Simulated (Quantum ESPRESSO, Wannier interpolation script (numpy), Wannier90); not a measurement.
# ZrC: intrinsic spin Hall effect, part 2 of 2

How well does ZrC turn a charge current into a spin current?

Quantum ESPRESSO and Wannier90; PBE, plane waves, spinors with spin–orbit coupling; Wannier interpolation.

So far. Step 2 (The state with spin–orbit coupling): The run, held to time reversal, converged; its Fermi energy lies at 14.63 eV on this program's zero.

The database entry behind the starting cell differs from later determinations by our own check (an axis about 0.7 % long against later determinations), so it need not match the best structure at ambient conditions.

## Step 7: Check of the interpolation

Level of this step: PBE plane-wave DFT on spinors with spin-orbit coupling, PseudoDojo norm-conserving fully relativistic potentials; Wannier interpolation (Wannier90).

Before any sum the model is held against the path.

File w.win:

```
(the same file with)
geninterp = true
```

Started as:

```bash
> OMP_NUM_THREADS=1 postw90.x w > geninterp.out
```

The program printed:

```text
[excerpt: banners, tables of k-points and intermediate centres left out]
                                    SYSTEM
                                    ------
                              Lattice Vectors (Ang)
                    a_1     0.000000   2.365000   2.365000
                    a_2     2.365000   0.000000   2.365000
                    a_3     2.365000   2.365000   0.000000
                   Unit Cell Volume:      26.45595  (Ang^3)
                        Reciprocal-Space Vectors (Ang^-1)
                    b_1    -1.328369   1.328369   1.328369
                    b_2     1.328369  -1.328369   1.328369
                    b_3     1.328369   1.328369  -1.328369
 *----------------------------------------------------------------------------*
 |   Site       Fractional Coordinate          Cartesian Coordinate (Ang)     |
 +----------------------------------------------------------------------------+
 | zr   1   0.50000   0.50000   0.50000   |    2.36500   2.36500   2.36500    |
 | c    1   0.00000   0.00000   0.00000   |    0.00000   0.00000   0.00000    |
 *----------------------------------------------------------------------------*
 *-------------------------------- POSTW90 -----------------------------------*
 |  Number of Wannier Functions               :                26             |
 |  Number of electrons per state             :                 1             |
 |  Scissor shift applied to conduction bands :             0.000             |
 |  Number of valence bands                   :       not defined             |
 |  Fermi energy (eV)                         :             0.000             |
 |  Output verbosity (1=low, 5=high)          :                 1             |
 |  Timing Level (1=low, 5=high)              :                 1             |
[... cut ...]
 |  Global interpolation k-points defined     :                 F             |
 *----------------------------------------------------------------------------*
 *----------------------------------------------------------------------------*
 *------------------------Generic Band Interpolation--------------------------*
 |  Compute Properties at given k-points      :                 T             |
 |  Calculate band gradients                  :                 F             |
 |  Write data into a single file             :                 T             |
 *----------------------------------------------------------------------------*
 *---------------------------------- K-MESH ----------------------------------*
 +----------------------------------------------------------------------------+
 |                    Distance to Nearest-Neighbour Shells                    |
 |                    ------------------------------------                    |
 |          Shell             Distance (Ang^-1)          Multiplicity         |
 |          -----             -----------------          ------------         |
 +----------------------------------------------------------------------------+
 | The b-vectors are chosen automatically                                     |
 | The following shells are used:                       1                     |
 +----------------------------------------------------------------------------+
 |                        Shell   # Nearest-Neighbours                        |
 |                        -----   --------------------                        |
 |                          1               8                                 |
 +----------------------------------------------------------------------------+
 | Completeness relation is fully satisfied [Eq. (B1), PRB 56, 12847 (1997)]  |
 +----------------------------------------------------------------------------+
 |                  b_k Vectors (Ang^-1) and Weights (Ang^2)                  |
 |                  ----------------------------------------                  |
 |            No.         b_k(x)      b_k(y)      b_k(z)        w_b           |
 |            ---        --------------------------------     --------        |
 +----------------------------------------------------------------------------+
 |                           b_k Directions (Ang^-1)                          |
 |                           -----------------------                          |
 |            No.           x           y           z                         |
 |            ---        --------------------------------                     |
 +----------------------------------------------------------------------------+
 Reading restart information from file w.chk :
 written on   at 07:48:28 ... done
 *---------------------------------------------------------------------------*
 |                      Generic Band Interpolation routines                  |
 *---------------------------------------------------------------------------*
 |                                All done.                                  |
 *---------------------------------------------------------------------------*
 *===========================================================================*
 *===========================================================================*
 All done: postw90 exiting
```

Wannier model against the run's bands. Electronic bands along the path, in eV, zero at the Fermi level; # counts the bands kept:

```
point     #1     #2     #3     #4     #5     #6    #7    #8
    Γ   0.94   0.94   1.00   1.00   1.00   1.00  1.10  1.10
    X  -2.04  -2.04  -1.70  -1.70   0.05   0.05  0.16  0.16
    U  -2.98  -2.98  -2.25  -2.25  -1.50  -1.50  1.58  1.58
    K  -2.98  -2.98  -2.25  -2.25  -1.50  -1.50  1.58  1.58
    Γ   0.94   0.94   1.00   1.00   1.00   1.00  1.10  1.10
    L  -5.16  -5.16  -2.85  -2.85  -2.83  -2.83  4.59  4.59
```

The same for DFT:

```csv
point,#1,#2,#3,#4,#5,#6,#7,#8
Γ,0.94,0.94,1.00,1.00,1.00,1.00,1.10,1.10
X,-2.06,-2.06,-1.66,-1.66,0.03,0.03,0.14,0.14
U,-2.97,-2.97,-2.25,-2.25,-1.50,-1.50,1.53,1.53
K,-2.97,-2.97,-2.25,-2.25,-1.50,-1.50,1.53,1.53
Γ,0.94,0.94,1.00,1.00,1.00,1.00,1.10,1.10
L,-5.18,-5.18,-2.84,-2.84,-2.82,-2.82,4.43,4.43
```

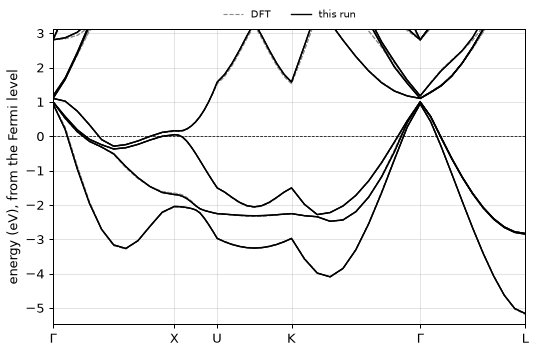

Electronic bands along the path; dashed: DFT.

Numbers from this step:

| Item | Value |
| --- | --- |
| miss along the path near the Fermi energy, r.m.s. | 0.0168 eV |
| miss along the path near the Fermi energy, largest | 0.0775 eV |

## Step 8: Interpolation on dense meshes

Now the model is summed over the zone. Several meshes show the convergence; the finer ones use the symmetry of the state to skip equivalent points.

A script takes Wannier90's subspace and gauge as they are, with no iterations of its own, and reads the exact spin matrices. Pairs of states closer than 0.02 eV are damped in the spin and orbital sums (the key broadening serves the optics alone). Meshes are rounded to multiples of the Wannier mesh, and the results are averaged over the point group, which imposes its zeros and equalities. 

File berry.in:

```
seed = w
model = wannier90
reduce_mesh = true
fermi_energy = 14.62509
temperature = 300
threads = 4
electrons = 8
meshes = 35 35 35  75 75 75  115 115 115
outer_window = 3.22 52.64
frozen_window = 3.22 17.63
broadening = 0.05
```

Started as:

```bash
> python berry.py berry.in
```

The program printed:

```text
Wannier interpolation of Berry-phase quantities

 bands 54, functions 26, k-points 125 (5 5 5), neighbours 8
 states in the outer window: 46 to 52; frozen: 8 to 18
 subspace: Omega_I = 22.0794 A^2 [...]; least singular value of the projections 3.34e-02; [...]; share on the trial orbitals 0.9664
 total spread 38.6420 A^2
   n      centre (A)                     spread (A^2)
   1    2.3650    2.3650    2.3650     2.4074
   2    2.3650    2.3650    2.3650     2.4074
   3    2.3650    2.3650    2.3650     2.5674
   4    2.3650    2.3650    2.3650     2.5674
   5    2.3650    2.3650    2.3650     2.5674
   6    2.3650    2.3650    2.3650     2.5674
[...]
sums are averaged over 96 operations of the point group (48 with time reversal)
 Fermi level of the model for 8 electrons at 300 K: 14.6922 eV (+67 meV from the typed one)
 model ready after 4 s

 anomalous Hall conductivity at the Fermi level (S/cm)
   mesh            T = 0: yz          zx          xy    |  T: yz          zx          xy       seconds   points summed
   35   35   35          0.0         0.0         0.0  |         0.0         0.0         0.0      14.0     42875
   75   75   75          0.0         0.0         0.0  |         0.0         0.0         0.0       4.7     15000
  115  115  115          0.0         0.0         0.0  |         0.0         0.0         0.0      13.7     45500
 mesh 35 35 35: spin Hall z:xy x:yz y:zx    -366.9    -366.9    -366.9; orbital     488.4     488.4     488.4; Nernst   0.000   0.000   0.000
 mesh 75 75 75: spin Hall z:xy x:yz y:zx    -366.2    -366.2    -366.2; orbital     485.2     485.2     485.2; Nernst   0.000   0.000   0.000
 mesh 115 115 115: spin Hall z:xy x:yz y:zx    -366.8    -366.8    -366.8; orbital     485.8     485.8     485.8; Nernst   0.000   0.000   0.000
 largest part removed by the averaging on the shifted mesh 35 35 35 (noise of model and mesh): ahc 0, shc 2, ohc 40

 at the Fermi level, T = 300 K: states below 8.000, density of states 0.270 /eV a cell
[...]
plasma energies xx yy zz (eV):    3.107    3.107    3.107
[...]
spin Hall conductivity ((hbar/e) S/cm); rows current, columns field
   x         0.0        0.0        0.0
             0.0        0.0     -366.8
             0.0      366.8        0.0
   y         0.0        0.0      366.8
             0.0        0.0        0.0
          -366.8        0.0        0.0
   z         0.0     -366.8        0.0
           366.8        0.0        0.0
             0.0        0.0        0.0
 orbital (atom-centred) Hall conductivity ((hbar/e) S/cm); rows current, columns field
   x         0.0        0.0        0.0
             0.0        0.0      485.8
             0.0     -485.8        0.0
   y         0.0        0.0     -485.8
             0.0        0.0        0.0
           485.8        0.0        0.0
   z         0.0      485.8        0.0
          -485.8        0.0        0.0
             0.0        0.0        0.0
[...]
done after 37 s
```

Elapsed: 37 s, on 4 threads; peak memory 0.36 GiB.

Counting electrons on the dense mesh moves the Fermi energy by +67 meV from the typed one; the mesh and smearing of the self-consistent run and the miss of the model all enter. All sums of the script use the moved value.

The model follows the run's bands within 1.5 eV of the Fermi energy to 17 meV r.m.s. and 78 meV at worst, inside the 50 and 400 meV that were set as limits.

On the meshes from coarse to fine the spin Hall component z:xy at 300 K reads -367, -366 and -367 (hbar/e) S/cm. The last step changes it by under 1 %, so at the Fermi energy the sum has settled for this model.

T = 300 K, mesh [115, 115, 115]. The spin Hall conductivity, z:xy = x:yz = y:zx by shift of the Fermi energy, zero at the neutral filling:

| shift of the Fermi energy (eV) | spin Hall conductivity, z:xy = x:yz = y:zx ((hbar/e) S/cm) |
| --- | --- |
| -1.50 | 19.4 |
| -1.25 | 14 |
| -1.00 | 0 |
| -0.75 | -31.6 |
| -0.50 | -157 |
| -0.25 | -469 |
| 0.00 | -367 |
| 0.25 | -88.3 |
| 0.50 | -44.6 |
| 0.75 | -28.6 |
| 1.00 | -34 |
| 1.25 | 0.2 |
| 1.50 | -25.3 |

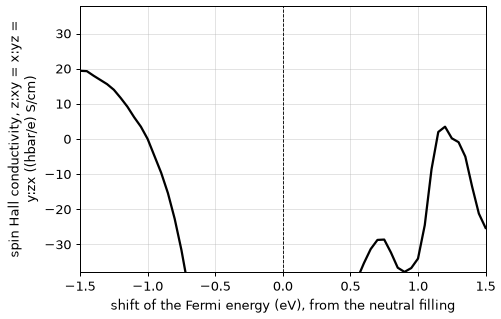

Spin Hall conductivity, z:xy = x:yz = y:zx, plotted against shift of the Fermi energy.

Lorentzian half width 0.05 eV; sound only where both levels lie in the frozen window. Interband conductivity, Re xx = Re yy = Re zz against photon energy:

```csv
photon energy (eV),"interband conductivity, Re xx = Re yy = Re zz (S/cm)"
0.000,688
0.500,2759
1.000,3458
1.500,3648
2.000,4441
2.500,4430
3.000,4510
3.500,4950
4.000,5449
4.500,6319
5.000,5993
5.500,6137
6.000,6949
```

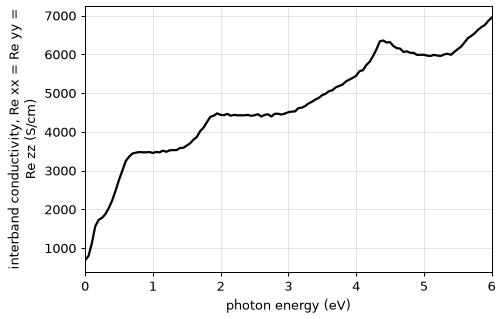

Interband conductivity, Re xx = Re yy = Re zz, plotted against photon energy.

## Step 9: Spin Hall conductivity by postw90

postw90 gives one component by its own formula, as a check of size and sign.

File w.win:

```
(the same file with)
berry = true
berry_task = shc
shc_method = qiao
berry_kmesh = 20 20 20
shc_alpha = 1
shc_beta = 2
shc_gamma = 3
kubo_adpt_smr = false
kubo_smr_fixed_en_width = 0.05
fermi_energy_min = 13.6251
fermi_energy_max = 15.6251
fermi_energy_step = 0.1
```

Started as:

```bash
> OMP_NUM_THREADS=1 mpirun -n 4 postw90.x w > shc.out
```

The program printed:

```text
[excerpt: banners, tables of k-points and intermediate centres left out]
                                    SYSTEM
                                    ------
                              Lattice Vectors (Ang)
                    a_1     0.000000   2.365000   2.365000
                    a_2     2.365000   0.000000   2.365000
                    a_3     2.365000   2.365000   0.000000
                   Unit Cell Volume:      26.45595  (Ang^3)
                        Reciprocal-Space Vectors (Ang^-1)
                    b_1    -1.328369   1.328369   1.328369
                    b_2     1.328369  -1.328369   1.328369
                    b_3     1.328369   1.328369  -1.328369
 *----------------------------------------------------------------------------*
 |   Site       Fractional Coordinate          Cartesian Coordinate (Ang)     |
 +----------------------------------------------------------------------------+
 | zr   1   0.50000   0.50000   0.50000   |    2.36500   2.36500   2.36500    |
 | c    1   0.00000   0.00000   0.00000   |    0.00000   0.00000   0.00000    |
 *----------------------------------------------------------------------------*
 *-------------------------------- POSTW90 -----------------------------------*
 |  Number of Wannier Functions               :                26             |
 |  Number of electrons per state             :                 1             |
 |  Scissor shift applied to conduction bands :             0.000             |
 |  Number of valence bands                   :       not defined             |
 |  Fermi energy     :      21 steps from   13.625 to   15.625 eV             |
 |  Output verbosity (1=low, 5=high)          :                 1             |
 |  Timing Level (1=low, 5=high)              :                 1             |
[... cut ...]
 +----------------------------------------------------------------------------+
 | Completeness relation is fully satisfied [Eq. (B1), PRB 56, 12847 (1997)]  |
 +----------------------------------------------------------------------------+
 |                  b_k Vectors (Ang^-1) and Weights (Ang^2)                  |
 |                  ----------------------------------------                  |
 |            No.         b_k(x)      b_k(y)      b_k(z)        w_b           |
 |            ---        --------------------------------     --------        |
 +----------------------------------------------------------------------------+
 |                           b_k Directions (Ang^-1)                          |
 |                           -----------------------                          |
 |            No.           x           y           z                         |
 |            ---        --------------------------------                     |
 +----------------------------------------------------------------------------+
 Reading restart information from file w.chk :
 written on   at 07:48:28 ... done
 Reading overlaps from w.mmn in get_AA_R
 Reading spin matrices from w.spn in get_SS_R : Created
 Reading spin matrices from w.spn in get_SHC_R : Created
 Reading overlaps from w.mmn in get_SHC_R
 Properties calculated in module  b e r r y
   * Spin Hall Conductivity
     Qiao's SHC (Phys.Rev.B 98.214402)
     Fermi energy scan
 Calculation started
   k-points       wall      diff
 Interpolation grid: 20 20 20
 Using fixed smearing
       fixed smearing width    0.050 eV
 Output data files related to Spin Hall conductivity:
   * w-shc-fermiscan.dat
 All done: postw90 exiting
```

T = 0 K, mesh [20, 20, 20]. The spin Hall conductivity, z:xy by shift of the Fermi energy, zero at the Fermi energy typed for the model:

```
shift of the Fermi energy (eV)  spin Hall conductivity, z:xy ((hbar/e) S/cm)
                        -1.000                                           4.8
                        -0.900                                          -9.3
                        -0.800                                         -21.1
                        -0.700                                         -35.7
                        -0.600                                         -48.9
                        -0.500                                          31.6
                        -0.400                                         -24.1
                        -0.300                                          -480
                        -0.200                                          -206
                        -0.100                                          -435
                         0.000                                          -410
                         0.100                                          -292
                         0.200                                          -118
                         0.300                                           -75
                         0.400                                         -65.7
                         0.500                                         -34.7
                         0.600                                         -33.4
                         0.700                                         -30.6
                         0.800                                         -28.4
                         0.900                                         -23.8
                         1.000                                         -64.8
```

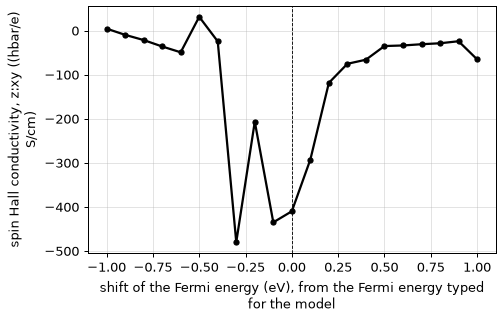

Spin Hall conductivity, z:xy, plotted against shift of the Fermi energy.

The scan is centred on the Fermi energy typed for the model. At zero temperature and on this coarse mesh it is a rough check: at zero shift it gives -410, and the dense sum at 300 K gave -367 for this component, at a Fermi energy moved by +67 meV. The two also damp close pairs of states differently (0.05 and 0.02 eV), which matters where spin–orbit splittings are that small.

## Step 10: By hand

The volume an atom is 13.23 Å³, and its cube root, d = 2.36 Å, serves as a length scale. One conductance quantum over that length gives (e²/h)/d = 3.874×10⁻⁵ S / 2.36×10⁻⁸ cm = 1642 S/cm. The computed -367 (ħ/e) × S/cm is -0.22 of that. For a sample with a resistivity of 50 μΩ cm (σ = 2×10⁴ S/cm, a value assumed for the example) the spin Hall angle, θ = (2e/ħ) σ_s/σ, would be 2 × -367/20000 = -3.7 %; authors who leave out the factor 2 quote half of that.

## Step 11: What came out

```
spin Hall conductivity z:xy (spin:current,field) at 300 K : -367 (hbar/e) S/cm
Wannier functions                                         : 26, miss along the path 17 meV r.m.s. near the Fermi energy
```

**Reading.** The spin Hall conductivity z:xy is -367 (hbar/e) S/cm. Within ±1.0 eV this spin Hall component is largest in size, about -508, with the Fermi energy shifted by -0.35 eV; away from zero shift the mesh wasn't checked. Only the intrinsic part is computed; wherever there are carriers, scattering adds side-jump and skew parts of either sign.

[Logs and program files are shortened in this print: banners, set-up blocks, solver, clock and traceback lines can be left out without a mark of their own.]

[Logs are printed without paths, hosts, clocks, repeated set-up lines and the standing remarks that a program may print on its own settings, such as how far it seeks lower states.]

[Hosts, paths, dates, database ids (printed as entryN), source tags and the programs' standing remarks are cut or masked in the printed files.]

[Where a cell is said to come from a database of computed structures, the database is the Materials Project.]

[Lattice constants of own cells that a recipe calls measured were typed without a cited source.]

[This study's Quantum ESPRESSO runs used version 7.5.]
